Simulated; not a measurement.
## How little is enough? Convergence of the optics of BaF2 (Frankdicksonite)

Which mesh, basis and number of bands does the spectrum of BaF2 (Frankdicksonite) need?

Main program and level: unnamed code; DFT, PBE, plane-wave PAW, default files, scalar-relativistic, independent-particle optical response without local fields.

## Step 1: The structure

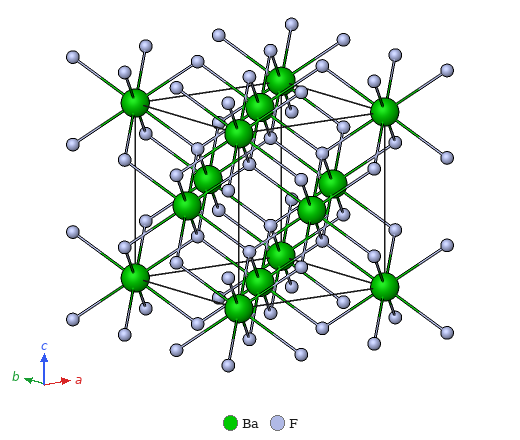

The starting structure, seen from a free direction (barium green, fluorine light blue). This picture shows the conventional cell, with its axes. Some periodic images of atoms are drawn too.

## Step 2: Ground state and bands

First the ground state: is it a metal or has it a gap?

input.yaml reads:

```yaml
crystal:
  lattice:
    - [0.0, 3.10005, 3.10005]
    - [3.10005, 0.0, 3.10005]
    - [3.10005, 3.10005, 0.0]
  atoms:
    - { symbol: Ba, position: [0.0, 0.0, 0.0] }
    - { symbol: F, position: [0.75, 0.75, 0.75] }
    - { symbol: F, position: [0.25, 0.25, 0.25] }
kpoints:
  mp_grid: { grid: [6, 6, 6] }
  band_path:
    path:
      - [[0.0, 0.0, 0.0], [0.5, 0.0, 0.5], [0.5, 0.25, 0.75], [0.375, 0.375, 0.75], [0.0, 0.0, 0.0], [0.5, 0.5, 0.5], [0.625, 0.25, 0.625], [0.5, 0.25, 0.75], [0.5, 0.5, 0.5], [0.375, 0.375, 0.75]]
      - [[0.625, 0.25, 0.625], [0.5, 0.0, 0.5]]
    npoints: 5
scf:
  occupations: { method: fermi_dirac, width: 0.05 }
  n_extra_bands: 7
hamiltonian:
  xc: pbe
  pseudopotentials: { kind: paw }
output:
  forces: true
  stress: true
  populations: true
  write_bands: true
```

On the command line:

```console
> dft run input.yaml --threads 4 --pin off --max-ram 8192MiB --backend cpu --events-out ev --progress --plain --runs-dir out
```

The program printed:

```text
[...]
Crystal: 3 atoms, lattice volume = 59.585 Å³
Basis set: ecut = 420 eV, 1211 PW (Γ), exchange–correlation on 60×60×60 points (8 copies of the dense FFT grid, shifted against one another)
Bands: 19, of which v1, the nominal top of the filled ones, is band 12 counted from 1 (11 counted from 0)
[...]
Space group: Fm-3m (ITA 225), of the structure as read, at distance tolerance 3.9e-5 Å
k-points: 16 of 216
[...]
preconditioner: auto → none  [insulator: Δε(μ)=6.843 eV  Ē_g=17.881 eV  σ=0.050 eV  W_gap=1.00  n_scr=14 (ndim 8)  ℏωp=23.6 eV  f_vac=0.138  D(μ)=0.00/eV (n_scr^D=0)  ε∞_Penn≈2.7]
[...]
SCF 1 converged in 7 iterations: F = -7572.404342 eV  dr2 = 6.07e-8
[...]
SCF converged after 7 iterations
Free energy (F): -7572.404342 eV
[...]
Fermi energy:    6.645202 eV
[...]
```

Elapsed: 0.7 s, on 4 threads of Arm Neoverse V2, shared host; peak memory 0.31 GiB; 2.2 s of CPU time.

There is a gap, 6.83 eV on the path, so no carriers' term is needed. The cell is left with a pressure of 1.3 GPa, as it stands unrelaxed at this level.

## Step 3: Spectrum

With the density converged, the vertical transitions are summed over the zone.

input.yaml, the sections that differ from step 2:

```yaml
kpoints:
  mp_grid: { grid: [6, 6, 6] }
scf:
  occupations: { method: fixed }
output:
  optics:
    e_range: [0, 15]
    de: 0.05
    sigma: 0.15
    nscf_kmesh: { grid: [10, 10, 10] }
    bands: { spectra_wanted_up_to: 15 }
# crystal, hamiltonian: as in step 2
```

The program printed:

```text
[...]
Crystal: 3 atoms, lattice volume = 59.585 Å³
Basis set: ecut = 420 eV, 1211 PW (Γ)
Bands: 16, of which v1, the nominal top of the filled ones, is band 12 counted from 1 (11 counted from 0)
[...]
k-points: 16 of 216
[...]
SCF 1 converged in 10 iterations: F = -7572.404309 eV  dr2 = 1.97e-14
[...]
SCF converged after 10 iterations
Free energy (F): -7572.404309 eV
[...]
Fermi energy:    3.108772 eV
[...]
(head of the table of spectra)
# eps_inf(xx yy zz) = 2.515735 2.515735 2.515735
# eps_inf_bands = all
# eps_inf_summed_bands(xx yy zz) = 2.371672 2.371672 2.371672
# eps_inf_completed(xx yy zz) = 2.515735 2.515735 2.515735
# k_sum = mesh_cells
# eps2_relative_error = 0.0035
# eps_inf_relative_error = 0.0037
# f_sum_n_eff(xx yy zz) = 12.310231 12.310231 12.310231 of n_electrons = 24.000000
# f_sum_n_eff_momentum_only(xx yy zz) = 10.867423 10.867423 10.867423
# n_bands = 31
# n_bands_set_by = photon_energy
# valid_up_to_ev = 20.453951
# evaluated_top_ev = 47.550000
# all_electron_strengths = true
# band_completion = completed
# lanczos_steps = 11
# wanted_up_to_ev = 15.000000
# change_inside_cells = 0.0004 (estimated)
```

Wall time 6.3 s (4 threads); peak memory 0.7 GiB.

The Im ε, any direction has structure finer than the step of the table below, so its rows give means over 1 eV, whole bins alone (the curve runs from 0 to 15 eV). Peaks (eV: height): 9.8: 4.98, 11.8: 3.31, 12.8: 2.46.

Table of Im ε, any direction by photon energy; means over each step:

```csv
photon energy (eV),"Im ε, any direction"
6,0
7,0.155
8,0.814
9,1.64
10,4.10
11,2.32
12,2.16
13,1.83
14,0.641
```

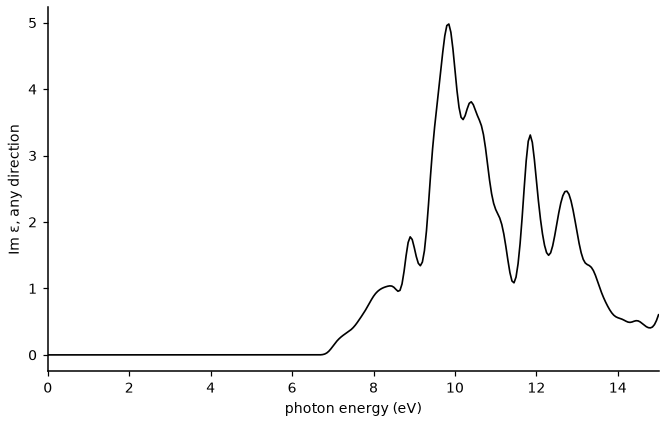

Im ε, any direction against photon energy.

## Step 4: K-mesh of the sum at mesh points

A plain sum over mesh points converges slowly, because sharp features of the joint density of states are sampled at few places.

input.yaml, as its differences from that of step 3:

```diff
@@ -21,3 +21,4 @@
     sigma: 0.15
-    nscf_kmesh: { grid: [10, 10, 10] }
+    nscf_kmesh: { grid: [4, 4, 4] }
+    kdotp_interpolation: "off"
     bands: { spectra_wanted_up_to: 15 }
```

The other runs of the series differ from it in this setting alone.

```csv
k-mesh of the sum at mesh points,"electronic dielectric constant ε∞, mean over x, y and z (by symmetry where fewer were run)",against the last (%),curve against the last (%),time,memory (GiB)
4×4×4,2.516,+0.02,23.6,1.4 s,0.3
5×5×5,2.516,+0.00,19.9,1.6 s,0.3
7×7×7,2.516,+0.00,8.4,2 s,0.32
9×9×9,2.516,+0.00,4.8,2.7 s,0.35
12×12×12,2.516,+0.00,2.3,4.3 s,0.43
16×16×16,2.516,+0.00,0.0,7.3 s,0.57
```

The curve's departure is the area between Im ε of a run and of the last, over the area under the last, as far as both reach. Times are for 4 threads of Arm Neoverse V2, shared host.

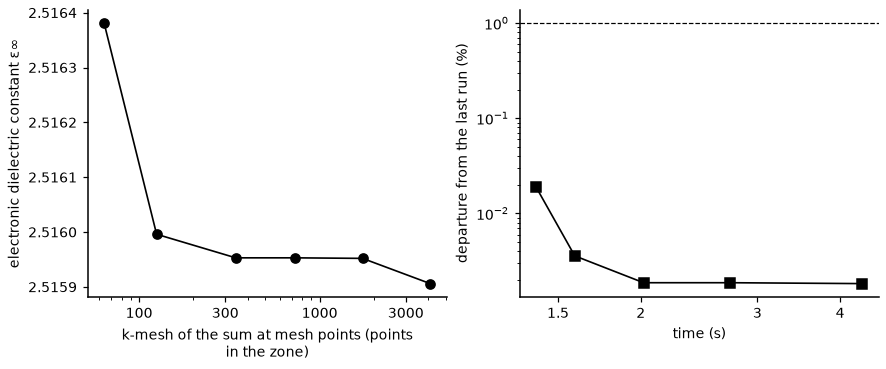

The result against the k-mesh of the sum at mesh points, and its departure from the last run against time; the dashed line marks 1 %.

The Im ε has structure finer than the step of the table below, so its rows give means over 0.5 eV, whole bins alone (the curve runs from 0 to 15 eV). Peaks (eV: height): 4×4×4 8.15: 2.18, 9.35: 3.12, 10.15: 5.04, 10.55: 4.41, 11.15: 2.10, 11.85: 3.43, 12.50: 2.51; 9×9×9 9.85: 4.89, 10.40: 4.13, 11.85: 3.29, 12.75: 2.60; 16×16×16 9.85: 4.95, 11.85: 3.29, 12.75: 2.45.

The runs together. The Im ε by photon energy; means over each step:

```csv
photon energy (eV),4×4×4,9×9×9,16×16×16
6.0,0,0,0
6.5,0.0147,0.00129,4.5e-4
7.0,0.269,0.144,0.136
7.5,0.0621,0.404,0.428
8.0,1.18,0.849,0.855
8.5,1.13,1.03,1.03
9.0,1.44,1.57,1.53
9.5,2.77,3.32,3.31
10.0,4.78,4.17,4.27
10.5,3.89,3.66,3.60
11.0,2.00,2.28,2.28
11.5,1.43,1.60,1.59
12.0,2.40,2.52,2.53
12.5,2.12,2.00,1.97
13.0,1.70,1.84,1.87
13.5,1.40,1.10,1.09
14.0,0.691,0.607,0.587
14.5,0.316,0.443,0.476
```

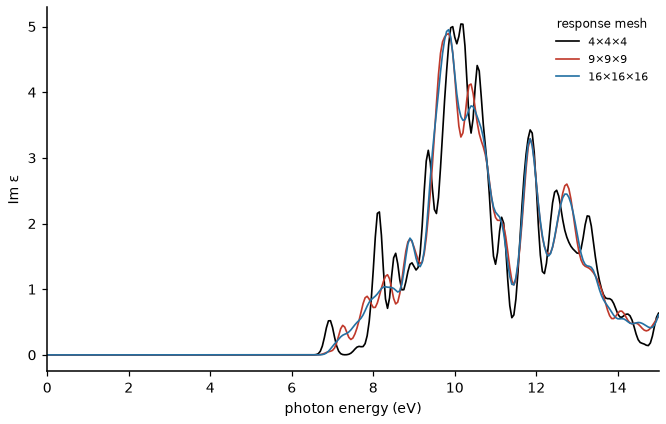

Im ε against photon energy.

Even the cheapest run, 4×4×4, lies within 1 % of the last. The whole curve is within 5 % from 9×9×9 on.

## Step 5: K-mesh with k·p interpolation

Interpolation inside the mesh's cells should converge on much coarser meshes.

input.yaml, as its differences from that of step 4:

```diff
@@ -22,3 +22,2 @@
     nscf_kmesh: { grid: [4, 4, 4] }
-    kdotp_interpolation: "off"
     bands: { spectra_wanted_up_to: 15 }
```

The other runs of the series differ from it in this setting alone.

```csv
k-mesh with k·p interpolation,"electronic dielectric constant ε∞, mean over x, y and z (by symmetry where fewer were run)",against the last (%),main peak (eV),curve against the last (%),time,memory (GiB)
4×4×4,2.517,+0.02,9.83,0.1,3.5 s,0.53
6×6×6,2.516,-0.02,9.83,0.1,4.4 s,0.53
8×8×8,2.516,+0.01,9.83,0.1,4.8 s,0.59
10×10×10,2.516,-0.02,9.83,0.1,6.3 s,0.7
14×14×14,2.516,+0.00,9.83,0.0,11 s,0.99
```

Times are for 4 threads of Arm Neoverse V2, shared host.

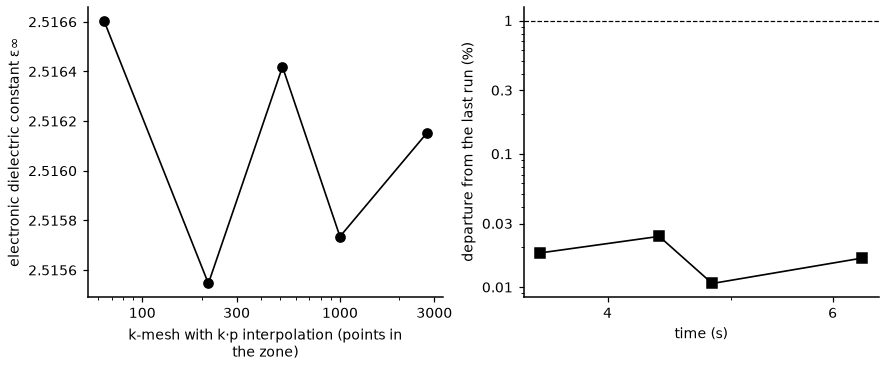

The result against the k-mesh with k·p interpolation, and its departure from the last run against time; the dashed line marks 1 %.

The Im ε has structure finer than the step of the table below, so its rows give means over 1 eV, whole bins alone (the curve runs from 0 to 15 eV). Peaks (eV: height): 4×4×4 9.8: 4.98, 11.8: 3.31, 12.8: 2.47; 8×8×8 9.8: 4.98, 11.8: 3.31, 12.8: 2.47; 14×14×14 9.8: 4.98, 11.8: 3.31, 12.8: 2.46.

The runs together. Table of Im ε by photon energy; means over each step:

```csv
photon energy (eV),4×4×4,8×8×8,14×14×14
6,0,0,0
7,0.155,0.155,0.155
8,0.815,0.814,0.813
9,1.65,1.64,1.64
10,4.10,4.10,4.10
11,2.32,2.32,2.32
12,2.17,2.16,2.16
13,1.83,1.83,1.83
14,0.642,0.642,0.641
```

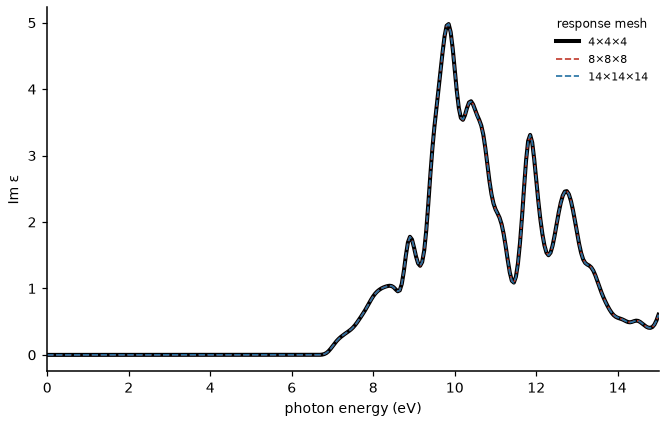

Im ε, plotted against photon energy.

Even the cheapest run, 4×4×4, lies within 1 % of the last. The whole curve is within 5 % from 4×4×4 on.

## Step 6: Number of bands

Each empty band adds transitions at higher energy and a little to the static response.

input.yaml, as its differences from that of step 5:

```diff
@@ -21,3 +21,3 @@
     sigma: 0.15
-    nscf_kmesh: { grid: [4, 4, 4] }
-    bands: { spectra_wanted_up_to: 15 }
+    nscf_kmesh: { grid: [10, 10, 10] }
+    bands: { spectra_wanted_up_to: 6 }
```

The other runs of the series differ from it in this setting alone.

```csv
number of bands,ε∞ from the summed bands alone,against the last (%),time,memory (GiB)
19 bands,2.142,-14.26,9 s,0.58
24 bands,2.205,-11.73,9.1 s,0.64
31 bands,2.372,-5.04,6.3 s,0.7
48 bands,2.47,-1.11,6.9 s,0.79
74 bands,2.498,+0.00,8.7 s,0.93
```

Times are for 4 threads of Arm Neoverse V2, shared host.

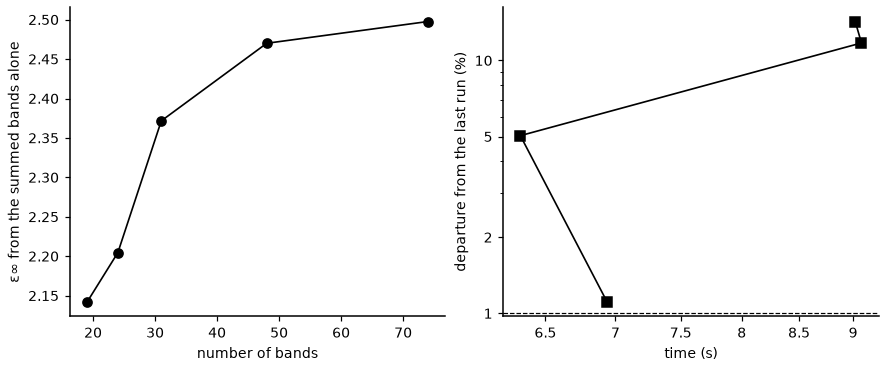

The result against the number of bands, and its departure from the last run against time; the dashed line marks 1 %.

The runs together. The Im ε by photon energy; read off at these points:

```csv
photon energy (eV),19 bands = 74 bands,31 bands
6,0,0
7,0.129,0.129
8,0.882,0.883
```

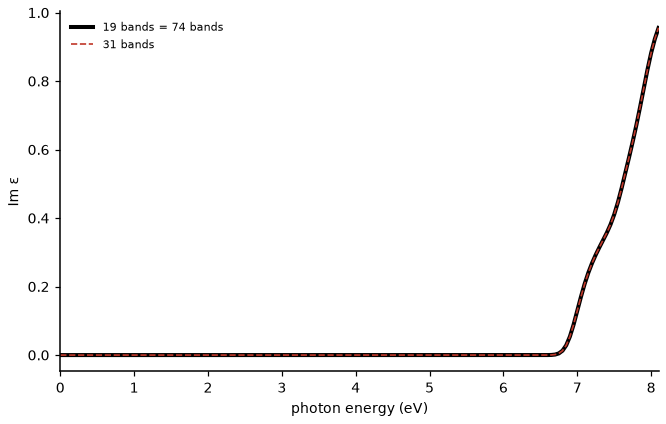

Im ε, plotted against photon energy.

The last two runs still differ by 1.1 %, so the number of bands isn't converged to 1 % within this series. With the program's estimate for the higher bands added, the runs give 2.514 to 2.516, so the estimate removes most of this error.

## Step 7: Basis size

The basis has to describe filled and empty states alike.

input.yaml, as its differences from that of step 6:

```diff
@@ -16,2 +16,4 @@
   pseudopotentials: { kind: paw }
+basis:
+  ecutwfc: 230.0
 output:
@@ -22,2 +24,2 @@
     nscf_kmesh: { grid: [10, 10, 10] }
-    bands: { spectra_wanted_up_to: 6 }
+    bands: { spectra_wanted_up_to: 15 }
```

The other runs of the series differ from it in this setting alone.

```csv
basis size,"electronic dielectric constant ε∞, mean over x, y and z (by symmetry where fewer were run)",against the last (%),main peak (eV),curve against the last (%),time,memory (GiB)
230 eV,2.466,-1.97,9.82,24.0,3.5 s,0.62
290 eV,2.5,-0.63,9.86,5.5,4.2 s,0.64
360 eV,2.514,-0.08,9.83,0.5,5.3 s,0.68
420 eV,2.516,-0.01,9.83,0.1,6.3 s,0.7
520 eV,2.516,-0.00,9.83,0.1,8.5 s,0.74
670 eV,2.516,+0.00,9.83,0.0,11 s,0.8
```

Times are for 4 threads of Arm Neoverse V2, shared host.

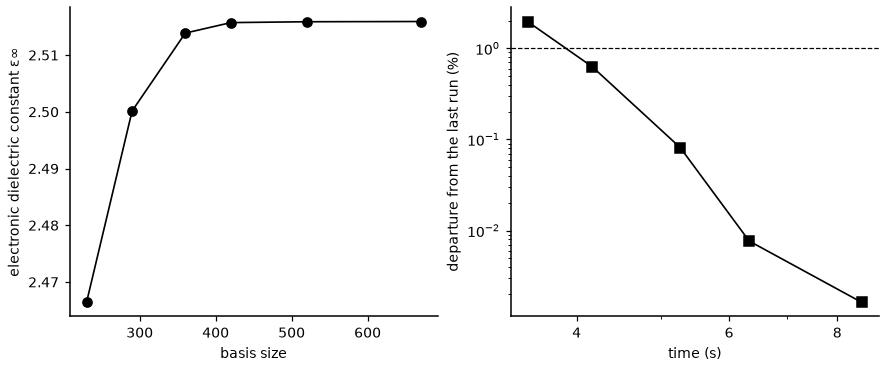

The result against the basis size, and its departure from the last run against time; the dashed line marks 1 %.

From 290 eV on, the result stays within 1 % of the last run, at 39 % of its time. The whole curve is within 5 % from 360 eV on.

## Step 8: K-mesh of the static perturbation run

This series holds local fields and the functional's kernel, unlike the sums above. Perturbation theory needs no empty bands, but the field response converges with the mesh more slowly than the energy.

input.yaml, the sections that differ from step 7:

```yaml
kpoints:
  mp_grid: { grid: [4, 4, 4] }
dielectric:
  field_mesh: kpoints
# crystal, scf, hamiltonian: as in step 7
# basis: removed
# output: removed
```

The other runs of the series differ from it in this setting alone.

```csv
k-mesh of the static perturbation run,"electronic dielectric constant ε∞, mean over x, y and z (by symmetry where fewer were run)",against the last (%),time,memory (GiB)
4×4×4,2.357,-0.19,1.2 s,0.34
5×5×5,2.36,-0.03,1.5 s,0.36
6×6×6,2.361,-0.00,2.1 s,0.4
8×8×8,2.361,+0.00,3.8 s,0.48
```

Times are for 4 threads of Arm Neoverse V2, shared host.

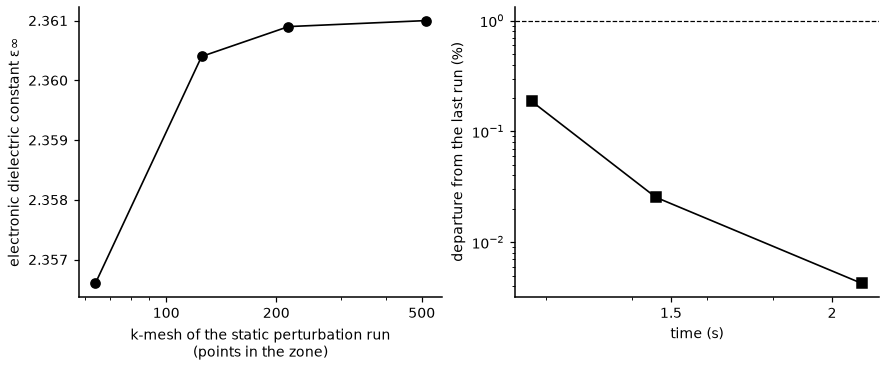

The result against the k-mesh of the static perturbation run, and its departure from the last run against time; the dashed line marks 1 %.

Even the cheapest run, 4×4×4, lies within 1 % of the last.

## Step 9: Results

```yaml
k_mesh_of_the_sum_at_mesh_points: 4×4×4 (2.516, 1.4 s)
k_mesh_with_k_p_interpolation: 4×4×4 (2.517, 3.5 s)
number_of_bands: not converged (2.498, 8.7 s)
basis_size: 290 eV (2.500, 4.2 s)
k_mesh_of_the_static_perturbation_run: 4×4×4 (2.357, 1.2 s)
```

What this shows: Settings that hold the static response within 1 %: basis size: 290 eV; k-mesh of the static perturbation run: 4×4×4; k-mesh of the sum at mesh points: 4×4×4; k-mesh with k·p interpolation: 4×4×4. Not converged here: number of bands (summed bands alone). The static response is most sensitive to the number of bands (summed bands alone), where the cheapest run is off by 14.3 %. For the whole curve within 5 %: k-mesh of the sum at mesh points: 9×9×9; k-mesh with k·p interpolation: 4×4×4; basis size: 360 eV. Converging each setting alone doesn't prove that they hold together. Convergence concerns the numerics only. In the base spectrum excitons and phonon-assisted transitions are missing, and so are local fields; PBE gaps are as a rule too small, which pulls the onset down and ε∞ up. In the base run ε includes the program's bounded estimate of what the bands above those summed add. Spin-orbit coupling is left out although heavy atoms are present.

[Logs are printed without paths, hosts, clocks, repeated set-up lines and the standing remarks that a program may print on its own settings, such as how far it seeks lower states.]

[Hosts, paths, dates, database ids (printed as entryN), source tags and the programs' standing remarks are cut or masked in the printed files.]
